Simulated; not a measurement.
# AlAs+ (doublet): PBE, r2SCAN, PBE0, B3LYP, r2SCAN0, wB97M-V, B2PLYP, RPA-PBE over vertical gaps between states, cc-pVTZ

Aim: run AlAs+ (doublet) with these functionals over vertical gaps between states, and hold them against the top wave-function level at the same points.

Computed with an electronic-structure code, Gaussian basis. Level: cc-pVTZ, all electrons in the functionals, frozen cores in the correlation of double hybrids and RPA.

Plan: PBE, r2SCAN, PBE0, B3LYP, r2SCAN0, wB97M-V, B2PLYP, RPA-PBE, at charge 1, doublet; charge 1, quartet.

6 further runs of the same task are left out: 2 for a known fault of the program, 2 that didn't finish, 2 set aside as unsound or not needed. Runs told in other sessions of the task aren't counted.

**1. The geometry**

The geometry is a PBE0/def2-TZVP stationary point (not a proven minimum). No spin-orbit coupling is included. The filled d shell of As may be among the frozen orbitals whatever the setting's name suggests.

2 atoms, charge 1, spin multiplicity 2.

Atoms are counted from 1 here; the program's logs count them from 0.

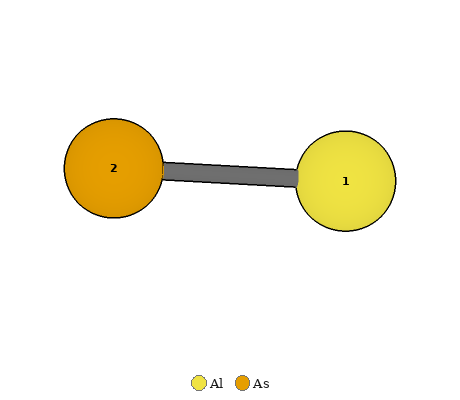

The geometry (aluminium yellow, arsenic amber); atoms are numbered from 1 in the order of the file.

No dispersion term is added; wB97M-V holds VV10 nonlocal correlation. B3LYP takes the VWN-RPA correlation.

The geometry shown and the zero of energy belong to the point charge 1, doublet. The yardstick, UCCSD(T), and other wave-function levels (R restricted, U unrestricted, valence and pair active spaces) come from earlier runs.

**2. PBE, charge 1, doublet**

Contents of in.yaml:

```yaml
crystal:
  periodic: [false, false, false]
  atoms:
    - {symbol: Al, position_ang: [0.000000, 0.000000, 0.000000]}
    - {symbol: As, position_ang: [0.000000, 0.000000, 2.491200]}
basis:
  gaussian: {orbitals: cc-pVTZ}
total_charge: 1
magnetization: {spin_polarized: true, initial_magnetization: 1}
hamiltonian: {xc: {name: PBE}}
output: {orbitals: {seedname: orbitals}}
```

Run with:

```console
> dft run in.yaml --threads 1 --pin off --events-out ev --progress --plain --max-ram 2393MiB
```

Output:

```text
Functional definition: PBE
  name "PBE"
  cite "Perdew, Burke & Ernzerhof, Phys. Rev. Lett. 77, 3865 (1996) doi:10.1103/PhysRevLett.77.3865"
  parent pbe
  parameter kappa = 0.804
  parameter beta = 0.06672455060314922
  exchange = pbe_x(kappa = kappa, mu = beta*pi^2/3)
  correlation = pbe_c(beta = beta)
644 factors; their error is unknown
mean field evaluation 1: about -67407.2326 eV, gradient 2.8e1 eV
mean field evaluation 2: about -67330.4774 eV, gradient 8.4e1 eV
mean field evaluation 4: about -67416.0318 eV, gradient 5.9e0 eV
mean field evaluation 8: about -67417.3417 eV, gradient 7.7e-1 eV
mean field evaluation 16: about -67417.3365 eV, gradient 3.4e-4 eV
mean field evaluation 32: about -67417.3365 eV, gradient 5.8e-4 eV
mean field evaluation 64: about -67415.7420 eV, gradient 5.7e-1 eV
mean field evaluation 96: about -67416.3141 eV, gradient 6.6e-1 eV
mean field evaluation 128: about -67415.7420 eV, gradient 5.7e-1 eV
mean field -67417.33649329 eV, -2477.5414190165 hartree, gradient 1.7e-5 eV, S^2 1.760440; 12 other end points of the search recorded, 0 dependent functions left out
reference -67417.33652568 eV, -2477.5414202066 hartree; 23, 22 occupied and 54, 55 virtual orbitals, 644 factors
Total energy: -67417.33652568 eV, -2477.5414202066 hartree
```

It took 19 s on 1 thread of Arm Neoverse V1, shared host.

From the report: ⟨S²⟩ of the determinant 1.760 (pure doublet: 0.75). The determinant of PBE (⟨S²⟩ 1.76) is far from a pure spin state, so its energy mixes those of several spin states; that is harmless only where they are near-degenerate.

**3. PBE, charge 1, quartet**

in.yaml, as its differences from that of step 2:

```diff
@@ -8,3 +8,3 @@
 total_charge: 1
-magnetization: {spin_polarized: true, initial_magnetization: 1}
+magnetization: {spin_polarized: true, initial_magnetization: 3}
 hamiltonian: {xc: {name: PBE}}
```

Launched as before.

Output:

```text
Functional definition: PBE
  name "PBE"
  cite "Perdew, Burke & Ernzerhof, Phys. Rev. Lett. 77, 3865 (1996) doi:10.1103/PhysRevLett.77.3865"
  parent pbe
  parameter kappa = 0.804
  parameter beta = 0.06672455060314922
  exchange = pbe_x(kappa = kappa, mu = beta*pi^2/3)
  correlation = pbe_c(beta = beta)
644 factors; their error is unknown
mean field evaluation 1: about -67414.5690 eV, gradient 1.7e1 eV
mean field evaluation 2: about -67390.4740 eV, gradient 4.7e1 eV
mean field evaluation 4: about -67417.5583 eV, gradient 3.6e0 eV
mean field evaluation 8: about -67417.6744 eV, gradient 5.9e-2 eV
mean field evaluation 16: about -67417.6744 eV, gradient 1.0e-5 eV
mean field -67417.67443516 eV, -2477.5538381513 hartree, gradient 1.0e-5 eV, S^2 3.754574; 0 other end points of the search recorded, 0 dependent functions left out
reference -67417.67446981 eV, -2477.5538394244 hartree; 24, 21 occupied and 53, 56 virtual orbitals, 644 factors
Total energy: -67417.67446981 eV, -2477.5538394244 hartree
```

Run time: 2 s. Hardware: 1 thread of Arm Neoverse V1, shared host.

From the report: ⟨S²⟩ of the determinant 3.755 (pure quartet: 3.75).

From charge 1, doublet: -7.8 kcal/mol.

**4. r2SCAN, charge 1, doublet**

Contents of in.yaml:

```yaml
crystal:
  periodic: [false, false, false]
  atoms:
    - {symbol: Al, position_ang: [0.000000, 0.000000, 0.000000]}
    - {symbol: As, position_ang: [0.000000, 0.000000, 2.491200]}
basis:
  gaussian: {orbitals: cc-pVTZ}
total_charge: 1
magnetization: {spin_polarized: true, initial_magnetization: 1}
hamiltonian: {xc: {name: r2SCAN}}
output: {forces: true}
```

Same command.

Output:

```text
Functional definition: r2SCAN
  name "r2SCAN"
  cite "Furness, Kaplan, Ning, Perdew & Sun, J. Phys. Chem. Lett. 11, 8208 (2020) doi:10.1021/acs.jpclett.0c02405"
  cite "Furness, Kaplan, Ning, Perdew & Sun, J. Phys. Chem. Lett. 11, 9248 (2020) doi:10.1021/acs.jpclett.0c03077"
  parent r2scan
  parameter k0 = 0.174
  parameter k1 = 0.065
  parameter a1 = 4.9479
  exchange = r2scan_x(k0 = k0, k1 = k1, a1 = a1)
  correlation = r2scan_c
644 factors; their error is unknown
mean field evaluation 1: about -67419.3999 eV, gradient 2.7e1 eV
mean field evaluation 2: about -67355.6892 eV, gradient 7.7e1 eV
mean field evaluation 4: about -67426.5339 eV, gradient 1.1e1 eV
mean field evaluation 8: about -67428.8576 eV, gradient 4.8e0 eV
mean field evaluation 16: about -67429.1065 eV, gradient 3.4e-3 eV
mean field evaluation 32: about -67429.1188 eV, gradient 1.7e-1 eV
mean field evaluation 64: about -67427.9839 eV, gradient 1.5e-5 eV
mean field -67429.10648298 eV, -2477.9739581595 hartree, gradient 3.2e-6 eV, S^2 1.776855; 7 other end points of the search recorded, 0 dependent functions left out
the calculation of the forces begins
reference -67429.10649718 eV, -2477.9739586813 hartree; 23, 22 occupied and 54, 55 virtual orbitals, 644 factors
Total energy: -67429.10649718 eV, -2477.9739586813 hartree
Atom 0 at     0.000000     0.000000     0.000000 Å, force     0.000000     0.000000     0.091721 eV/Å
Atom 1 at     0.000000     0.000000     2.491200 Å, force     0.000000    -0.000000    -0.091721 eV/Å
Dipole moment:     0.000000     0.000000    -1.045139 e Å
```

It took 37 s on 1 thread of Arm Neoverse V1, shared host.

From the report: ⟨S²⟩ of the determinant 1.777 (pure doublet: 0.75). The determinant of r2SCAN (⟨S²⟩ 1.78) is far from a pure spin state, so its energy mixes those of several spin states; that is harmless only where they are near-degenerate.

**5. r2SCAN, charge 1, quartet**

in.yaml, as its differences from that of step 4:

```diff
@@ -8,3 +8,3 @@
 total_charge: 1
-magnetization: {spin_polarized: true, initial_magnetization: 1}
+magnetization: {spin_polarized: true, initial_magnetization: 3}
 hamiltonian: {xc: {name: r2SCAN}}
```

Same command.

Output:

```text
Functional definition: r2SCAN
  name "r2SCAN"
  cite "Furness, Kaplan, Ning, Perdew & Sun, J. Phys. Chem. Lett. 11, 8208 (2020) doi:10.1021/acs.jpclett.0c02405"
  cite "Furness, Kaplan, Ning, Perdew & Sun, J. Phys. Chem. Lett. 11, 9248 (2020) doi:10.1021/acs.jpclett.0c03077"
  parent r2scan
  parameter k0 = 0.174
  parameter k1 = 0.065
  parameter a1 = 4.9479
  exchange = r2scan_x(k0 = k0, k1 = k1, a1 = a1)
  correlation = r2scan_c
644 factors; their error is unknown
mean field evaluation 1: about -67426.5835 eV, gradient 1.7e1 eV
mean field evaluation 2: about -67407.6738 eV, gradient 4.5e1 eV
mean field evaluation 4: about -67429.3034 eV, gradient 3.1e0 eV
mean field evaluation 8: about -67429.3901 eV, gradient 4.9e-2 eV
mean field evaluation 16: about -67429.3901 eV, gradient 2.4e-5 eV
mean field -67429.39008950 eV, -2477.9843805068 hartree, gradient 2.4e-5 eV, S^2 3.762773; 0 other end points of the search recorded, 0 dependent functions left out
the calculation of the forces begins
reference -67429.39010352 eV, -2477.9843810221 hartree; 24, 21 occupied and 53, 56 virtual orbitals, 644 factors
Total energy: -67429.39010352 eV, -2477.9843810221 hartree
Atom 0 at     0.000000     0.000000     0.000000 Å, force     0.000000     0.000000    -0.253616 eV/Å
Atom 1 at     0.000000     0.000000     2.491200 Å, force    -0.000000    -0.000000     0.253616 eV/Å
Dipole moment:     0.000000     0.000000    -1.016301 e Å
```

It took 6.5 s on 1 thread of Arm Neoverse V1, shared host.

From the report: ⟨S²⟩ of the determinant 3.763 (pure quartet: 3.75).

From charge 1, doublet: -6.5 kcal/mol.

**6. PBE0, charge 1, doublet**

Contents of in.yaml:

```yaml
crystal:
  periodic: [false, false, false]
  atoms:
    - {symbol: Al, position_ang: [0.000000, 0.000000, 0.000000]}
    - {symbol: As, position_ang: [0.000000, 0.000000, 2.491200]}
basis:
  gaussian: {orbitals: cc-pVTZ}
total_charge: 1
magnetization: {spin_polarized: true, initial_magnetization: 1}
hamiltonian: {xc: {name: PBE0}}
output: {forces: true, orbitals: {seedname: orbitals}}
```

The command is unchanged.

Output:

```text
Functional definition: PBE0
  name "PBE0"
  cite "Adamo & Barone, J. Chem. Phys. 110, 6158 (1999) doi:10.1063/1.478522"
  cite "Perdew, Burke & Ernzerhof, Phys. Rev. Lett. 77, 3865 (1996) doi:10.1103/PhysRevLett.77.3865"
  parent pbe
  parameter a = 0.25
  parameter kappa = 0.804
  parameter beta = 0.06672455060314922
  exchange = (1 - a)*pbe_x(kappa = kappa, mu = beta*pi^2/3) + a*exact_x
  correlation = pbe_c(beta = beta)
510 factors; integrals over basis functions are off by at most 7.8e-4 eV
mean field evaluation 1: about -67412.4154 eV, gradient 2.3e1 eV
mean field evaluation 2: about -67366.9947 eV, gradient 6.5e1 eV
mean field evaluation 4: about -67418.3892 eV, gradient 4.2e0 eV
mean field evaluation 8: about -67418.5989 eV, gradient 4.0e-1 eV
mean field evaluation 16: about -67418.6035 eV, gradient 7.6e-3 eV
mean field evaluation 32: about -67418.7059 eV, gradient 8.2e0 eV
mean field evaluation 64: about -67418.6170 eV, gradient 5.5e-1 eV
mean field -67419.69794513 eV, -2477.6282007709 hartree, gradient 1.1e-5 eV, S^2 1.769970; 6 other end points of the search recorded, 0 dependent functions left out
the calculation of the forces begins
reference -67419.69796960 eV, -2477.6282016702 hartree; 23, 22 occupied and 54, 55 virtual orbitals, 510 factors
Total energy: -67419.69796960 eV, -2477.6282016702 hartree
Atom 0 at     0.000000     0.000000     0.000000 Å, force     0.000000     0.000000    -0.029160 eV/Å
Atom 1 at     0.000000     0.000000     2.491200 Å, force    -0.000000    -0.000000     0.029160 eV/Å
Dipole moment:     0.000000     0.000000    -1.035479 e Å
```

Wall time 18 s (1 thread of Arm Neoverse V1, shared host).

From the report: ⟨S²⟩ of the determinant 1.770 (pure doublet: 0.75). The determinant of PBE0 (⟨S²⟩ 1.77) is far from a pure spin state, so its energy mixes those of several spin states; that is harmless only where they are near-degenerate.

**7. PBE0, charge 1, quartet**

in.yaml, as its differences from that of step 6:

```diff
@@ -8,3 +8,3 @@
 total_charge: 1
-magnetization: {spin_polarized: true, initial_magnetization: 1}
+magnetization: {spin_polarized: true, initial_magnetization: 3}
 hamiltonian: {xc: {name: PBE0}}
```

Same command.

Output:

```text
Functional definition: PBE0
  name "PBE0"
  cite "Adamo & Barone, J. Chem. Phys. 110, 6158 (1999) doi:10.1063/1.478522"
  cite "Perdew, Burke & Ernzerhof, Phys. Rev. Lett. 77, 3865 (1996) doi:10.1103/PhysRevLett.77.3865"
  parent pbe
  parameter a = 0.25
  parameter kappa = 0.804
  parameter beta = 0.06672455060314922
  exchange = (1 - a)*pbe_x(kappa = kappa, mu = beta*pi^2/3) + a*exact_x
  correlation = pbe_c(beta = beta)
510 factors; integrals over basis functions are off by at most 7.8e-4 eV
mean field evaluation 1: about -67417.8520 eV, gradient 1.5e1 eV
mean field evaluation 2: about -67414.5854 eV, gradient 2.5e1 eV
mean field evaluation 4: about -67420.0077 eV, gradient 1.1e0 eV
mean field evaluation 8: about -67420.0325 eV, gradient 1.5e-2 eV
mean field evaluation 16: about -67420.0325 eV, gradient 6.2e-5 eV
mean field -67420.03249278 eV, -2477.6404951702 hartree, gradient 3.9e-5 eV, S^2 3.760325; 0 other end points of the search recorded, 0 dependent functions left out
the calculation of the forces begins
reference -67420.03251874 eV, -2477.6404961241 hartree; 24, 21 occupied and 53, 56 virtual orbitals, 510 factors
Total energy: -67420.03251874 eV, -2477.6404961241 hartree
Atom 0 at     0.000000     0.000000     0.000000 Å, force     0.000000     0.000000    -0.413062 eV/Å
Atom 1 at     0.000000     0.000000     2.491200 Å, force    -0.000000    -0.000000     0.413062 eV/Å
Dipole moment:     0.000000     0.000000    -0.984010 e Å
```

Run time: 3.9 s. Hardware: 1 thread of Arm Neoverse V1, shared host.

From the report: ⟨S²⟩ of the determinant 3.760 (pure quartet: 3.75).

From charge 1, doublet: -7.7 kcal/mol.

**8. B3LYP, charge 1, doublet**

Contents of in.yaml:

```yaml
crystal:
  periodic: [false, false, false]
  atoms:
    - {symbol: Al, position_ang: [0.000000, 0.000000, 0.000000]}
    - {symbol: As, position_ang: [0.000000, 0.000000, 2.491200]}
basis:
  gaussian: {orbitals: cc-pVTZ}
total_charge: 1
magnetization: {spin_polarized: true, initial_magnetization: 1}
hamiltonian: {xc: {name: B3LYP}}
```

Launched as before.

Output:

```text
Functional definition: B3LYP
  name "B3LYP"
  cite "Stephens, Devlin, Chabalowski & Frisch, J. Phys. Chem. 98, 11623 (1994) doi:10.1021/j100096a001"
  cite "Becke, Phys. Rev. A 38, 3098 (1988) doi:10.1103/PhysRevA.38.3098"
  cite "Lee, Yang & Parr, Phys. Rev. B 37, 785 (1988) doi:10.1103/PhysRevB.37.785"
  cite "Vosko, Wilk & Nusair, Can. J. Phys. 58, 1200 (1980) doi:10.1139/p80-159"
  parameter a0 = 0.2
  parameter ax = 0.72
  parameter ac = 0.81
  exchange = (1 - a0 - ax)*slater_x + ax*b88_x + a0*exact_x
  correlation = (1 - ac)*vwn_rpa_c + ac*lyp_c
510 factors; integrals over basis functions are off by at most 7.8e-4 eV
mean field evaluation 1: about -67423.8837 eV, gradient 2.5e1 eV
mean field evaluation 2: about -67369.5695 eV, gradient 7.0e1 eV
mean field evaluation 4: about -67428.8145 eV, gradient 1.3e1 eV
mean field evaluation 8: about -67431.2380 eV, gradient 1.8e0 eV
mean field evaluation 16: about -67431.8584 eV, gradient 6.3e-2 eV
mean field evaluation 32: about -67431.8587 eV, gradient 5.7e-4 eV
mean field evaluation 64: about -67431.7579 eV, gradient 5.2e-5 eV
mean field -67431.85866319 eV, -2478.0750989167 hartree, gradient 1.2e-5 eV, S^2 1.763060; 7 other end points of the search recorded, 0 dependent functions left out
reference -67431.85884648 eV, -2478.0751056526 hartree; 23, 22 occupied and 54, 55 virtual orbitals, 510 factors
Total energy: -67431.85884648 eV, -2478.0751056526 hartree
```

It took 16 s on 1 thread of Arm Neoverse V1, shared host.

From the report: ⟨S²⟩ of the determinant 1.763 (pure doublet: 0.75). The determinant of B3LYP (⟨S²⟩ 1.76) is far from a pure spin state, so its energy mixes those of several spin states; that is harmless only where they are near-degenerate.

**9. B3LYP, charge 1, quartet**

in.yaml, as its differences from that of step 8:

```diff
@@ -8,3 +8,3 @@
 total_charge: 1
-magnetization: {spin_polarized: true, initial_magnetization: 1}
+magnetization: {spin_polarized: true, initial_magnetization: 3}
 hamiltonian: {xc: {name: B3LYP}}
```

The command is unchanged.

Output:

```text
Functional definition: B3LYP
  name "B3LYP"
  cite "Stephens, Devlin, Chabalowski & Frisch, J. Phys. Chem. 98, 11623 (1994) doi:10.1021/j100096a001"
  cite "Becke, Phys. Rev. A 38, 3098 (1988) doi:10.1103/PhysRevA.38.3098"
  cite "Lee, Yang & Parr, Phys. Rev. B 37, 785 (1988) doi:10.1103/PhysRevB.37.785"
  cite "Vosko, Wilk & Nusair, Can. J. Phys. 58, 1200 (1980) doi:10.1139/p80-159"
  parameter a0 = 0.2
  parameter ax = 0.72
  parameter ac = 0.81
  exchange = (1 - a0 - ax)*slater_x + ax*b88_x + a0*exact_x
  correlation = (1 - ac)*vwn_rpa_c + ac*lyp_c
510 factors; integrals over basis functions are off by at most 7.8e-4 eV
mean field evaluation 1: about -67429.6468 eV, gradient 1.6e1 eV
mean field evaluation 2: about -67422.5516 eV, gradient 3.2e1 eV
mean field evaluation 4: about -67432.1180 eV, gradient 1.6e0 eV
mean field evaluation 8: about -67432.1520 eV, gradient 5.1e-2 eV
mean field evaluation 16: about -67432.1521 eV, gradient 5.5e-5 eV
mean field -67432.15207537 eV, -2478.0858816155 hartree, gradient 3.5e-5 eV, S^2 3.756726; 0 other end points of the search recorded, 0 dependent functions left out
reference -67432.15226007 eV, -2478.0858884030 hartree; 24, 21 occupied and 53, 56 virtual orbitals, 510 factors
Total energy: -67432.15226007 eV, -2478.0858884030 hartree
```

It took 3.3 s on 1 thread of Arm Neoverse V1, shared host.

From the report: ⟨S²⟩ of the determinant 3.757 (pure quartet: 3.75).

From charge 1, doublet: -6.8 kcal/mol.

**10. r2SCAN0, charge 1, doublet**

in.yaml, as its differences from that of step 9:

```diff
@@ -8,3 +8,3 @@
 total_charge: 1
-magnetization: {spin_polarized: true, initial_magnetization: 3}
-hamiltonian: {xc: {name: B3LYP}}
+magnetization: {spin_polarized: true, initial_magnetization: 1}
+hamiltonian: {xc: {name: r2SCAN0}}
```

Same command.

Output:

```text
Functional definition: r2SCAN0
  name "r2SCAN0"
  cite "Bursch, Neugebauer, Ehlert & Grimme, J. Chem. Phys. 156, 134105 (2022) doi:10.1063/5.0086040"
  cite "Furness, Kaplan, Ning, Perdew & Sun, J. Phys. Chem. Lett. 11, 8208 (2020) doi:10.1021/acs.jpclett.0c02405"
  cite "Furness, Kaplan, Ning, Perdew & Sun, J. Phys. Chem. Lett. 11, 9248 (2020) doi:10.1021/acs.jpclett.0c03077"
  parent r2scan
  parameter a = 0.25
  parameter k0 = 0.174
  parameter k1 = 0.065
  parameter a1 = 4.9479
  exchange = (1 - a)*r2scan_x(k0 = k0, k1 = k1, a1 = a1) + a*exact_x
  correlation = r2scan_c
510 factors; integrals over basis functions are off by at most 7.8e-4 eV
mean field evaluation 1: about -67421.4149 eV, gradient 2.3e1 eV
mean field evaluation 2: about -67381.4520 eV, gradient 6.2e1 eV
mean field evaluation 4: about -67427.2612 eV, gradient 3.8e0 eV
mean field evaluation 8: about -67427.4403 eV, gradient 1.6e-1 eV
mean field evaluation 16: about -67427.4518 eV, gradient 1.7e-2 eV
mean field evaluation 32: about -67428.7240 eV, gradient 3.9e-1 eV
mean field evaluation 64: about -67427.4237 eV, gradient 4.6e-1 eV
mean field -67428.72662521 eV, -2477.9599986439 hartree, gradient 9.1e-6 eV, S^2 1.784689; 6 other end points of the search recorded, 0 dependent functions left out
reference -67428.72663624 eV, -2477.9599990495 hartree; 23, 22 occupied and 54, 55 virtual orbitals, 510 factors
Total energy: -67428.72663624 eV, -2477.9599990495 hartree
```

Run time: 38 s. Hardware: 1 thread of Arm Neoverse V1, shared host.

From the report: ⟨S²⟩ of the determinant 1.785 (pure doublet: 0.75). The determinant of r2SCAN0 (⟨S²⟩ 1.78) is far from a pure spin state, so its energy mixes those of several spin states; that is harmless only where they are near-degenerate.

**11. r2SCAN0, charge 1, quartet**

in.yaml, as its differences from that of step 10:

```diff
@@ -8,3 +8,3 @@
 total_charge: 1
-magnetization: {spin_polarized: true, initial_magnetization: 1}
+magnetization: {spin_polarized: true, initial_magnetization: 3}
 hamiltonian: {xc: {name: r2SCAN0}}
```

Same command.

Output:

```text
Functional definition: r2SCAN0
  name "r2SCAN0"
  cite "Bursch, Neugebauer, Ehlert & Grimme, J. Chem. Phys. 156, 134105 (2022) doi:10.1063/5.0086040"
  cite "Furness, Kaplan, Ning, Perdew & Sun, J. Phys. Chem. Lett. 11, 8208 (2020) doi:10.1021/acs.jpclett.0c02405"
  cite "Furness, Kaplan, Ning, Perdew & Sun, J. Phys. Chem. Lett. 11, 9248 (2020) doi:10.1021/acs.jpclett.0c03077"
  parent r2scan
  parameter a = 0.25
  parameter k0 = 0.174
  parameter k1 = 0.065
  parameter a1 = 4.9479
  exchange = (1 - a)*r2scan_x(k0 = k0, k1 = k1, a1 = a1) + a*exact_x
  correlation = r2scan_c
510 factors; integrals over basis functions are off by at most 7.8e-4 eV
mean field evaluation 1: about -67426.8914 eV, gradient 1.5e1 eV
mean field evaluation 2: about -67424.7122 eV, gradient 2.3e1 eV
mean field evaluation 4: about -67428.9836 eV, gradient 9.8e-1 eV
mean field evaluation 8: about -67429.0088 eV, gradient 1.9e-2 eV
mean field evaluation 16: about -67429.0088 eV, gradient 3.3e-5 eV
mean field -67429.00882861 eV, -2477.9703694275 hartree, gradient 1.9e-5 eV, S^2 3.768582; 0 other end points of the search recorded, 0 dependent functions left out
reference -67429.00883950 eV, -2477.9703698277 hartree; 24, 21 occupied and 53, 56 virtual orbitals, 510 factors
Total energy: -67429.00883950 eV, -2477.9703698277 hartree
```

Run time: 7 s. Hardware: 1 thread of Arm Neoverse V1, shared host.

From the report: ⟨S²⟩ of the determinant 3.769 (pure quartet: 3.75).

From charge 1, doublet: -6.5 kcal/mol.

[end of part 1 of 2]
